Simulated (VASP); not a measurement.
# Ga₂O₃: zone-centre modes as displacements

Ga₂O₃ (space group C2/m, No. 12); a = 12.192 Å, b = 3.037 Å, c = 5.790 Å and β = 103.7°. Drawn are two of the zone-centre modes. The arrows give direction and relative size of each atom's displacement. Modes computed with PBEsol+D3(BJ) in VASP, at the computed lattice constants.

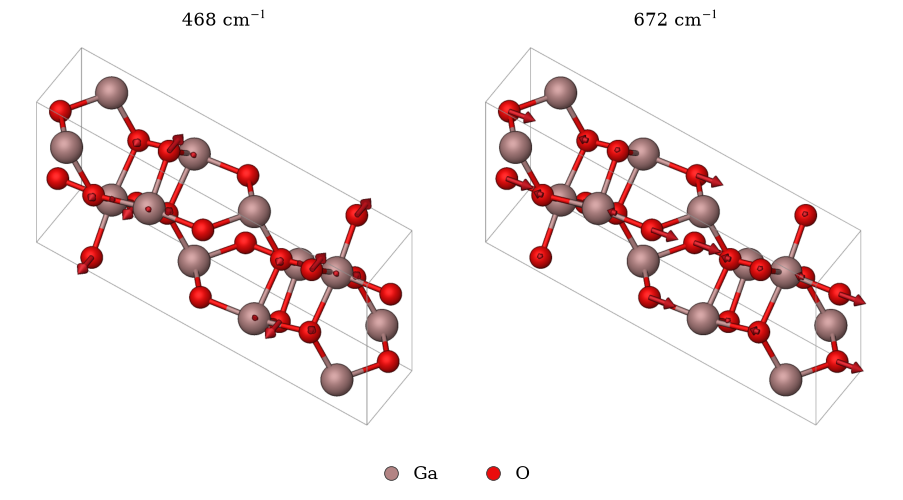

- The mode at 468 cm⁻¹: O has 89 % of the kinetic energy.
- The mode at 672 cm⁻¹: O has 95 % of the kinetic energy.

Cost of the run (VASP, finite displacements, PBEsol+D3(BJ), Ga2O3, 10 atoms, k-mesh 8×4×8, cutoff 520 eV): 11 min of wall time on 16 MPI ranks of Intel Xeon 6975P-C (Granite Rapids), shared host.
